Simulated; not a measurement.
**SnSb (F-43m): phonons and vibrational spectra**

Aim: the vibrations of SnSb (F-43m), their spectra, and whether the structure is stable.

Method: DFT PBEsol, scalar-relativistic, plane waves, PAW; PAW set soft_1.

**1. The starting structure**

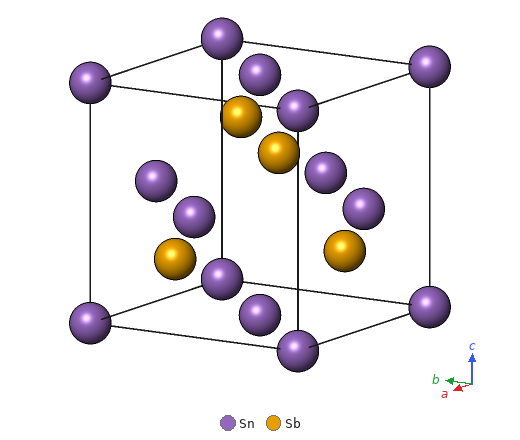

The cell as given, from a free direction (tin purple, antimony orange). This picture shows the conventional cell, with its axes. Some periodic images of atoms are drawn too.

Coordinates:

```cif
data_structure
_symmetry_space_group_name_H-M 'P 1'
_symmetry_Int_Tables_number 1
_cell_length_a 4.8921
_cell_length_b 4.8921
_cell_length_c 4.8921
_cell_angle_alpha 60.000
_cell_angle_beta 60.000
_cell_angle_gamma 60.000
_cell_volume 82.79
loop_
_atom_site_label
_atom_site_type_symbol
_atom_site_fract_x
_atom_site_fract_y
_atom_site_fract_z
_atom_site_occupancy
Sn1 Sn 0.00000 0.00000 0.00000 1
Sb2 Sb 0.75000 0.75000 0.75000 1
```

**2. Relaxation**

Harmonic phonons are second derivatives at a point where the forces vanish, and they are wanted at zero stress, so atoms and cell are relaxed first.

input.yaml reads:

```yaml
crystal:
  lattice:
    - [0.0, 3.459226, 3.459226]
    - [3.459226, 0.0, 3.459226]
    - [3.459226, 3.459226, 0.0]
  atoms:
    - { symbol: Sn, position: [0.0, 0.0, 0.0] }
    - { symbol: Sb, position: [0.75, 0.75, 0.75] }
kpoints:
  mp_grid: { grid: [10, 10, 10] }
hamiltonian:
  xc: pbesol
  pseudopotentials: { kind: paw, paw: { folder: soft_1 }, xc_functional: pbe }
scf:
  occupations: { method: gaussian, width: 0.1 }
output:
  forces: true
  stress: true
  eigenvalues: true
  write_density: true
  write_potential: true
  elf: true
  volumetric_format: npy
relax:
  adjacent_minimum: "off"
  f_tol: 0.005
  max_steps: 80
  cell: { stress_tol: 0.05 }
```

The run is started by

```
dft run input.yaml --threads 4 --pin off --max-ram 10240MiB --backend cpu --events-out ev --progress --plain --runs-dir out
```

Numbers of over 12 decimals in the logs are rounded to 6 here.

What it wrote:

```text
Engine: dft, aarch64-unknown-linux-gnu
Pseudopotentials: kind: paw
Pseudopotential: Sn, paw, valence charge 14, recommended cutoff 420 eV (normal), soft_1/Sn.paw
Pseudopotential: Sb, paw, valence charge 15, recommended cutoff 420 eV (normal), soft_1/Sb.paw
Functional definition: PBEsol
  exchange = pbesol_x
  correlation = pbesol_c
Crystal: 2 atoms, lattice volume = 82.788 Å³
Basis set: ecut = 420 eV, 1639 PW (Γ), exchange–correlation on 72×72×72 points (8 copies of the dense FFT grid, shifted against one another)
Bands: 19, of which v1, the nominal top of the filled ones, is band 15 counted from 1 (14 counted from 0)
Symmetry: 24 space group operations
Space group: F-43m (ITA 216), of the structure as read, at distance tolerance 4.4e-5 Å
k-points: 47 of 1000 (time reversal used)
Non-local potential: Sn, projectors of the file, l = 0: 2, l = 1: 2, l = 2: 2, l = 3: 1
Non-local potential: Sb, projectors of the file, l = 0: 2, l = 1: 2, l = 2: 2, l = 3: 1
PAW form: soft (Blöchl's): semilocal exchange-correlation on the pseudo side does not see the compensation charge
PAW frozen core: Sn, regenerated for the run's functional, and the local potential with it (the file was generated under x = pbe(κ = 0.804, μ = 0.219515), c = pbe(β = 0.066725))
PAW frozen core: Sb, regenerated for the run's functional, and the local potential with it (the file was generated under x = pbe(κ = 0.804, μ = 0.219515), c = pbe(β = 0.066725))
PAW one-centre angular grid: Sn, 590 points (default); XC on 64 Gauss nodes
PAW one-centre angular grid: Sb, 590 points (default); XC on 64 Gauss nodes
Initial density: superposition of atomic densities (chi_scale 0.1, normalization cell, long waves kept (reshape's long-wave potential 0.00 eV rms))
Initial wavefunctions: pseudopotential atomic-orbital guess
Functional: x = pbesol(κ = 0.804, μ = 0.123457), c = pbesol(β = 0.046)
SCF iter   1: F=—  HF=-12357.528616 eV  |F-HF|=—  |Δ(HF+E_count)|=         —  Δρ=1.45e-2  dr2=2.11e-1  ethr=3.10e-3  ⟨swp⟩=6.1  Hψ=4755  notcnv=0
preconditioner: auto → LDOS  [metal: Δε(μ)=0.025 eV  Ē_g=8.045 eV  σ=0.100 eV  W_gap=0.14  n_scr=14 (ndim 8)  ℏωp=12.2 eV  f_vac=0.078  D(μ)=1.69/eV (n_scr^D=14)  β→1.0]
SCF iter   2: F=—  HF=-12357.482525 eV  |F-HF|=—  |Δ(HF+E_count)|=   4.61e-2  Δρ=3.71e-3  dr2=1.54e-2  ethr=7.29e-4  ⟨swp⟩=3.0  Hψ=2143  notcnv=0  defer=3
SCF iter   3: F=—  HF=-12357.481541 eV  |F-HF|=—  |Δ(HF+E_count)|=   9.84e-4  Δρ=1.98e-3  dr2=2.60e-3  ethr=5.30e-5  ⟨swp⟩=2.0  Hψ=1764  notcnv=0  defer=3
SCF iter   4: F=—  HF=-12357.480496 eV  |F-HF|=—  |Δ(HF+E_count)|=   1.05e-3  Δρ=4.93e-4  dr2=4.53e-4  ethr=8.98e-6  ⟨swp⟩=2.0  Hψ=1579  notcnv=0  defer=3
SCF iter   5: F=—  HF=-12357.480491 eV  |F-HF|=—  |Δ(HF+E_count)|=   5.30e-6  Δρ=1.35e-4  dr2=2.68e-5  ethr=1.56e-6  ⟨swp⟩=3.0  Hψ=1605  notcnv=0  defer=3
SCF iter   6: F=—  HF=-12357.480498 eV  |F-HF|=—  |Δ(HF+E_count)|=   7.11e-6  Δρ=4.91e-5  dr2=2.37e-6  ethr=9.23e-8  ⟨swp⟩=2.0  Hψ=1584  notcnv=0  defer=3
SCF iter   7: F=-12357.480497 eV  HF=-12357.480497 eV  |F-HF|=1.48e-8  |Δ(HF+E_count)|=   9.34e-7  Δρ=6.43e-6  dr2=5.45e-8  ethr=3.45e-10  ⟨swp⟩=10.2  Hψ=7550  notcnv=0
SCF 1 converged in 7 iterations: F = -12357.480497 eV  dr2 = 5.45e-8
  greatest PAW one-centre occupation: 0.996 electrons in one spin orbital (limit 2), on the Sb atom at site 1 (counted from 0), in its partial waves of l = 2
relax step   1: F+E_penalty+E_count = -12357.48049686 eV  Δ(F+E_penalty+E_count) = +0.000e0 eV  max|allowed force component| = 4.626e-16 eV/Å  Δτ_max = 0.0000 Å  P = -1.727 GPa  Ω = 82.788 Å³  (7 SCF iters, dr2 threshold 1.00e-7 eV, accepted)
Crystal: 2 atoms, lattice volume = 77.487 Å³
Basis set: ecut = 420 eV, 1459 PW (Γ), exchange–correlation on 72×72×72 points (8 copies of the dense FFT grid, shifted against one another)
Initial density: handed on by an earlier stage of this run
Initial wavefunctions: those handed on with the density
iter 1 solved again at ethr=3.38e-6 eV; its pass at ethr=3.10e-3 eV (dr2=9.82e-4 eV) is discarded
SCF iter   1: F=—  HF=-12357.507540 eV  |F-HF|=—  |Δ(HF+E_count)|=         —  Δρ=1.04e-3  dr2=1.04e-3  ethr=3.38e-6  ⟨swp⟩=2.6  Hψ=6460  notcnv=0
preconditioner: auto → LDOS  [metal: Δε(μ)=0.033 eV  Ē_g=8.228 eV  σ=0.100 eV  W_gap=0.18  n_scr=14 (ndim 8)  ℏωp=12.7 eV  f_vac=0.112  D(μ)=2.60/eV (n_scr^D=14)  β→1.0]
SCF iter   2: F=—  HF=-12357.507504 eV  |F-HF|=—  |Δ(HF+E_count)|=   3.67e-5  Δρ=2.98e-4  dr2=1.36e-4  ethr=3.38e-6  ⟨swp⟩=2.0  Hψ=1421  notcnv=0
SCF iter   3: F=—  HF=-12357.507484 eV  |F-HF|=—  |Δ(HF+E_count)|=   1.96e-5  Δρ=1.80e-4  dr2=2.16e-5  ethr=4.68e-7  ⟨swp⟩=2.6  Hψ=1519  notcnv=0
SCF iter   4: F=—  HF=-12357.507478 eV  |F-HF|=—  |Δ(HF+E_count)|=   6.19e-6  Δρ=5.08e-5  dr2=4.17e-6  ethr=7.46e-8  ⟨swp⟩=2.0  Hψ=1582  notcnv=0
SCF iter   5: F=-12357.507477 eV  HF=-12357.507477 eV  |F-HF|=3.76e-8  |Δ(HF+E_count)|=   9.63e-7  Δρ=1.02e-5  dr2=1.55e-7  ethr=6.90e-10  ⟨swp⟩=9.4  Hψ=7450  notcnv=0
SCF 2 converged in 5 iterations: F = -12357.507477 eV  dr2 = 1.55e-7
relax step   2: F+E_penalty+E_count = -12357.50747705 eV  Δ(F+E_penalty+E_count) = -2.698e-2 eV  max|allowed force component| = 3.516e-16 eV/Å  Δτ_max = 0.0000 Å  P = +0.203 GPa  Ω = 77.487 Å³  energy of the carried Pulay correction = +2.683e-4 eV  (5 SCF iters, dr2 threshold 2.00e-7 eV, accepted)
Crystal: 2 atoms, lattice volume = 78.011 Å³
Basis set: ecut = 420 eV, 1471 PW (Γ), exchange–correlation on 72×72×72 points (8 copies of the dense FFT grid, shifted against one another)
iter 1 solved again at ethr=1.02e-7 eV; its pass at ethr=3.10e-3 eV (dr2=2.96e-5 eV) is discarded
SCF iter   1: F=—  HF=-12357.507758 eV  |F-HF|=—  |Δ(HF+E_count)|=         —  Δρ=1.13e-4  dr2=1.04e-5  ethr=1.02e-7  ⟨swp⟩=3.0  Hψ=5699  notcnv=0
preconditioner: auto → LDOS  [metal: Δε(μ)=0.018 eV  Ē_g=8.198 eV  σ=0.100 eV  W_gap=0.10  n_scr=14 (ndim 8)  ℏωp=12.6 eV  f_vac=0.120  D(μ)=2.55/eV (n_scr^D=14)  β→1.0]
SCF iter   2: F=—  HF=-12357.507758 eV  |F-HF|=—  |Δ(HF+E_count)|=   1.47e-8  Δρ=3.38e-5  dr2=1.18e-6  ethr=3.59e-8  ⟨swp⟩=2.7  Hψ=1582  notcnv=0
SCF iter   3: F=—  HF=-12357.507757 eV  |F-HF|=—  |Δ(HF+E_count)|=   2.13e-7  Δρ=1.93e-5  dr2=2.48e-7  ethr=4.08e-9  ⟨swp⟩=2.0  Hψ=1584  notcnv=0
SCF iter   4: F=-12357.507757 eV  HF=-12357.507757 eV  |F-HF|=2.29e-8  |Δ(HF+E_count)|=   1.09e-7  Δρ=4.15e-6  dr2=3.52e-8  ethr=3.54e-10  ⟨swp⟩=10.8  Hψ=7221  notcnv=0
SCF 3 converged in 4 iterations: F = -12357.507757 eV  dr2 = 3.52e-8
relax step   3: F+E_penalty+E_count = -12357.50775737 eV  Δ(F+E_penalty+E_count) = -2.803e-4 eV  max|allowed force component| = 3.701e-16 eV/Å  Δτ_max = 0.0000 Å  P = -0.014 GPa  Ω = 78.011 Å³  energy of the carried Pulay correction = +2.410e-4 eV  (4 SCF iters, dr2 threshold 1.03e-7 eV, accepted)
Initial wavefunctions: pseudopotential atomic-orbital guess (no wavefunctions were taken with the density)
iter 1 solved again at ethr=2.40e-7 eV; its pass at ethr=3.10e-3 eV (dr2=6.95e-5 eV) is discarded
SCF iter   1: F=—  HF=-12357.507525 eV  |F-HF|=—  |Δ(HF+E_count)|=         —  Δρ=3.05e-5  dr2=1.58e-7  ethr=2.40e-7  ⟨swp⟩=3.0  Hψ=7309  notcnv=0
SCF iter   2: F=—  HF=-12357.507528 eV  |F-HF|=—  |Δ(HF+E_count)|=   2.34e-6  Δρ=7.70e-6  dr2=4.42e-8  ethr=5.45e-10  ⟨swp⟩=2.0  Hψ=1586  notcnv=0
SCF iter   3: F=—  HF=-12357.507528 eV  |F-HF|=—  |Δ(HF+E_count)|=   2.64e-8  Δρ=2.65e-6  dr2=4.82e-9  ethr=1.52e-10  ⟨swp⟩=2.0  Hψ=1584  notcnv=0
SCF iter   4: F=—  HF=-12357.507528 eV  |F-HF|=—  |Δ(HF+E_count)|=   1.56e-9  Δρ=6.62e-7  dr2=8.57e-10  ethr=1.66e-11  ⟨swp⟩=2.0  Hψ=1438  notcnv=0
SCF iter   5: F=—  HF=-12357.507528 eV  |F-HF|=—  |Δ(HF+E_count)|=  7.09e-11  Δρ=2.68e-7  dr2=4.41e-11  ethr=2.95e-12  ⟨swp⟩=3.0  Hψ=1606  notcnv=0
SCF iter   6: F=-12357.507528 eV  HF=-12357.507528 eV  |F-HF|=1.82e-12  |Δ(HF+E_count)|=  1.82e-11  Δρ=3.82e-8  dr2=1.31e-12  ethr=1.00e-12  ⟨swp⟩=6.0  Hψ=3943  notcnv=0
SCF 4 converged in 6 iterations: F = -12357.507528 eV  dr2 = 1.31e-12
relax step   4: F+E_penalty+E_count = -12357.50752777 eV  Δ(F+E_penalty+E_count) = +2.296e-4 eV  max|allowed force component| = 4.256e-16 eV/Å  Δτ_max = 0.0000 Å  P = -0.015 GPa  Ω = 78.011 Å³  stress off target by 1.47e-2 GPa  SCF on the basis re-selected at this cell (its energy is not comparable with the rows above)  (6 SCF iters)
basis re-selected at this cell: Δ(F+E_penalty+E_count) = +2.296e-4 eV, ΔP = -0.001 GPa vs the last step (what re-selecting the basis moved, of the pressure what is left beyond the Pulay correction that the steps carried, after the strain that the cell walked since its last selection, with what the two solves' SCF thresholds leave and, on support functions, any second-order correction that the steps lacked; it is no m [...]
SCF converged after 6 iterations
Free energy (F): -12357.507528 eV
Harris-Foulkes:  -12357.507528 eV  (|F-HF|=1.82e-12)
Internal energy: -12357.494791 eV  (E = F + TS)
E sigma→0 (E₀):  -12357.501159 eV
Entropy (-TS):   -0.012737 eV (-6.369 meV/atom)
Fermi energy:    6.824960 eV
--- Per-component energies (eV) ---
  E_band       = -356.466694
  E_kinetic    = 330.312993
  E_local      = -3295.635491  (includes V_loc(G=0)·N_el)
  E_nonlocal   = 538.653044
  E_hartree    = 1460.478204
  E_xc         = -221.896590
  E_vxc        = -169.775935  (∫ρ·V_xc dr)
  E_paw        = -8763.581200  (= ΣΔE_a)
  E_vpaw       = -680.978177  (= ΣTr[D̂ρ^β])
  E_aug_tail   = 0.000433  (compensation charges beyond the density's cutoff)
  E_ewald      = -2406.442878
  E_core_change = 0.616695  (= ΣΔE_core)
  E_smearing   = -0.012737  (= −TS)
  E_closure    = 0.000000  (closes the sum)
  Σ components = -12357.507528   (vs F -12357.507528, Δ=0.00e0)
--- Forces (eV/Å), atoms counted from 1 ---
  atom   1  Sn     0.00000000    -0.00000000    -0.00000000
  atom   2  Sb    -0.00000000     0.00000000     0.00000000
  max |Σ_I F_I| component: 5.55e-17 eV/Å
--- Stress (GPa, compression-positive) ---
       -0.014714      -0.000000      -0.000000
       -0.000000      -0.014714       0.000000
       -0.000000       0.000000      -0.014714
  P = ⅓ Tr σ = -0.0147 GPa (-0.147 kbar)
--- Band table (eV; the first three rows and the last of 47) ---
  k-point 0: bands = [... 11 lower, 3.3646, 5.5076, 5.5076, 5.5076, 7.9679, 7.9679, 7.9679, 10.8549]
  k-point 1: bands = [... 11 lower, 2.8463, 5.3838, 5.3838, 5.6661, 8.1442, 8.1442, 8.1649, 11.2831]
  k-point 2: bands = [... 11 lower, 1.8407, 5.1203, 5.1203, 5.6658, 8.5142, 8.5142, 8.9165, 12.0753]
  k-point 46: bands = [... 11 lower, -0.9586, 3.2256, 3.2877, 8.0151, 8.3673, 10.0352, 10.3559, 13.5149]
--- Relaxed structure (3 steps of the walk, 3 accepted, 1 SCFs on fresh bases) ---
  F+E_penalty+E_count = -12357.50752777 eV   max|allowed force component| = 4.256e-16 eV/Å   (the final SCF, on the basis selected at the relaxed cell)
  cell:  # Å, volume = 78.0111 Å³
    - [0, 3.391372, 3.391372]
    - [3.391372, 0, 3.391372]
    - [3.391372, 3.391372, 0]
  atoms:
    - { symbol: Sn, position: [0, 0, 0] }
    - { symbol: Sb, position: [0.75, 0.75, 0.75] }
```

Wall time 11 s (4 threads of Arm Neoverse V1, shared host); peak memory 0.46 GiB.

The steps of the relaxation:

| step | energy less that of the first step (eV) | largest force component (eV/Å) | pressure (GPa) | volume (Å³) |
| --- | --- | --- | --- | --- |
| 1 | 0.0000 | 0.0000 | -1.73 | 82.79 |
| 2 | -0.0270 | 0.0000 | 0.20 | 77.49 |
| 3 | -0.0273 | 0.0000 | -0.01 | 78.01 |
| 4* | -0.0270 | 0.0000 | -0.01 | 78.01 |

Relaxation steps marked * repeat the geometry before them on a plane-wave basis chosen anew for their cell, so energy and pressure can jump there.

Forces are held to the 24 operations that the run works with; a distortion that breaks them can't arise in this run.

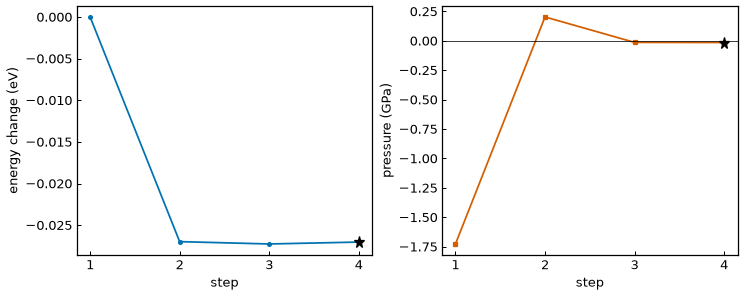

Energy and pressure along the relaxation. Stars mark steps on a basis chosen anew.

| conventional cell, symmetrised | before | after | change |
| --- | --- | --- | --- |
| a (Å) | 6.918 | 6.783 | -2.0 % |
| b (Å) | 6.918 | 6.783 | -2.0 % |
| c (Å) | 6.918 | 6.783 | -2.0 % |
| volume (Å³/atom) | 41.39 | 39.01 | -5.8 % |

Final coordinates:

```cif
data_structure
_symmetry_space_group_name_H-M 'P 1'
_symmetry_Int_Tables_number 1
_cell_length_a 4.7961
_cell_length_b 4.7961
_cell_length_c 4.7961
_cell_angle_alpha 60.000
_cell_angle_beta 60.000
_cell_angle_gamma 60.000
_cell_volume 78.01
loop_
_atom_site_label
_atom_site_type_symbol
_atom_site_fract_x
_atom_site_fract_y
_atom_site_fract_z
_atom_site_occupancy
Sn1 Sn 0.00000 0.00000 0.00000 1
Sb2 Sb 0.75000 0.75000 0.75000 1
```

Numbers from this step:

| Quantity | Value |
| --- | --- |
| pressure | -0.01471 GPa |
| volume per atom | 39.01 Å³ |
| gap on the k-mesh | 0 eV |

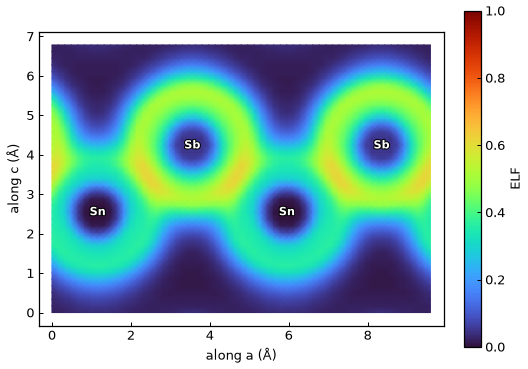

ELF in the ac plane of a cell with a along [110], b along [-110] and c along [001] of the cube at fractional y = 0.000, with atoms of Sn and Sb within 0.2 Å of it. It is the smooth field of the valence electrons, not physical close to the nuclei. The map starts off the cell's origin, so that atoms lie inside it.

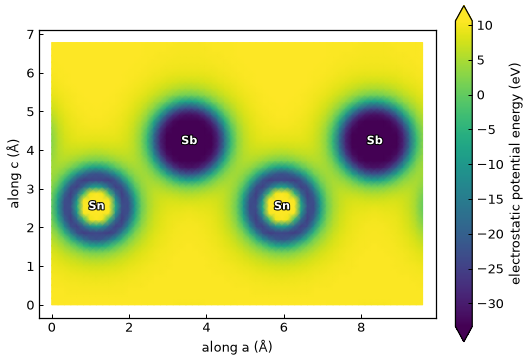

Electrostatic potential energy in the ac plane of a cell with a along [110], b along [-110] and c along [001] of the cube at fractional y = 0.000, with atoms of Sn and Sb within 0.2 Å of it. With pseudopotentials it is smooth inside the atoms' cores, unlike the true potential. The map starts off the cell's origin, so that atoms lie inside it.

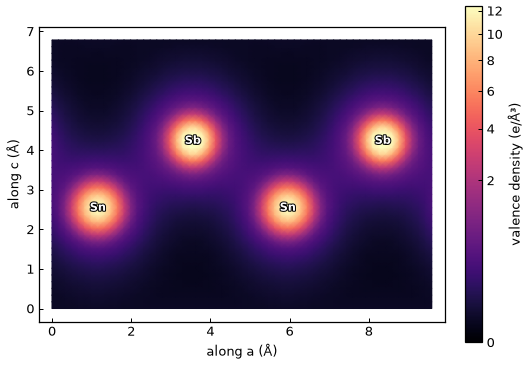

Valence density in the ac plane of a cell with a along [110], b along [-110] and c along [001] of the cube at fractional y = 0.000, with atoms of Sn and Sb within 0.2 Å of it. It is the smooth field of the valence electrons, not physical close to the nuclei. The map starts off the cell's origin, so that atoms lie inside it. The colour scale is stretched toward low values.

In this step the volume went from 41.39 to 39.01 Å³/atom.

**3. Tight relaxation**

Phonons need a cell at rest on their own settings, so the relaxation is repeated with tight tolerances on forces and stress, using the mesh and the filling of the phonon run that follows.

input.yaml reads:

```yaml
crystal:
  lattice:
    - [0.0, 3.3913720922, 3.3913720922]
    - [3.3913720922, 0.0, 3.3913720922]
    - [3.3913720922, 3.3913720922, 0.0]
  atoms:
    - { symbol: Sn, position: [0.0, 0.0, 0.0] }
    - { symbol: Sb, position: [0.75, 0.75, 0.75] }
kpoints:
  mp_grid: { grid: [12, 12, 12] }
hamiltonian:
  xc: pbesol
  pseudopotentials: { kind: paw, paw: { folder: soft_1 }, xc_functional: pbe }
scf:
  occupations: { method: methfessel_paxton, width: 0.2 }
output:
  forces: true
  stress: true
  eigenvalues: true
relax:
  adjacent_minimum: "off"
  f_tol: 0.001
  max_steps: 60
  cell: { stress_tol: 0.01 }
```

What it wrote:

```text
[...]
Crystal: 2 atoms, lattice volume = 78.011 Å³
Basis set: ecut = 420 eV, 1471 PW (Γ), exchange–correlation on 72×72×72 points (8 copies of the dense FFT grid, shifted against one another)
Bands: 19, of which v1, the nominal top of the filled ones, is band 15 counted from 1 (14 counted from 0)
Symmetry: 24 space group operations
[...]
k-points: 72 of 1728 (time reversal used)
[...]
k-point 71: bands = [... 11 lower, -0.9224, 3.2214, 3.2889, 8.3237, 8.8681, 9.5912, 10.1167, 13.5929]
--- Relaxed structure (3 steps of the walk, 3 accepted, 1 SCFs on fresh bases) ---
[...]
cell:  # Å, volume = 77.6341 Å³
    - [0, 3.385900, 3.385900]
    - [3.385900, 0, 3.385900]
    - [3.385900, 3.385900, 0]
  atoms:
    - { symbol: Sn, position: [0, 0, 0] }
    - { symbol: Sb, position: [0.750000, 0.750000, 0.750000] }
[key lines of the parts left out:]
SCF converged after 6 iterations
Free energy (F): -12357.504799 eV
Fermi energy:    6.936993 eV
P = ⅓ Tr σ = -0.0003 GPa (-0.003 kbar)
```

Elapsed: 14 s, on 4 threads; peak memory 0.48 GiB.

Relaxation path:

| step | energy less that of the first step (eV) | largest force component (eV/Å) | pressure (GPa) | volume (Å³) |
| --- | --- | --- | --- | --- |
| 1 | 0.0000 | 0.0000 | -0.16 | 78.01 |
| 2 | -0.0002 | 0.0000 | 0.03 | 77.56 |
| 3 | -0.0002 | 0.0000 | 0.00 | 77.63 |
| 4* | -0.0002 | 0.0000 | 0.00 | 77.63 |

Relaxation steps marked * repeat the geometry before them on a plane-wave basis chosen anew for their cell, so energy and pressure can jump there.

The run keeps the 24 symmetry operations that it works with, so distortions that break them were not tested.

| conventional cell, symmetrised | before | after | change |
| --- | --- | --- | --- |
| a (Å) | 6.783 | 6.772 | -0.2 % |
| b (Å) | 6.783 | 6.772 | -0.2 % |
| c (Å) | 6.783 | 6.772 | -0.2 % |
| volume (Å³/atom) | 39.01 | 38.82 | -0.5 % |

Final coordinates:

```cif
data_structure
_symmetry_space_group_name_H-M 'P 1'
_symmetry_Int_Tables_number 1
_cell_length_a 4.7884
_cell_length_b 4.7884
_cell_length_c 4.7884
_cell_angle_alpha 60.000
_cell_angle_beta 60.000
_cell_angle_gamma 60.000
_cell_volume 77.63
loop_
_atom_site_label
_atom_site_type_symbol
_atom_site_fract_x
_atom_site_fract_y
_atom_site_fract_z
_atom_site_occupancy
Sn1 Sn 0.00000 0.00000 0.00000 1
Sb2 Sb 0.75000 0.75000 0.75000 1
```

This step gave:

```
pressure        : -3.10e-4 GPa
volume per atom : 38.82 Å³
```

The forces vanish by symmetry and the pressure is 0.000 GPa, within the tolerances set. The cell now holds 38.82 Å³/atom.

[end of part 1 of 2]

[Logs are printed without paths, hosts, clocks, repeated set-up lines and the standing remarks that a program may print on its own settings, such as how far it seeks lower states.]

[Hosts, paths, dates, database ids (printed as entryN), source tags and the programs' standing remarks are cut or masked in the printed files.]
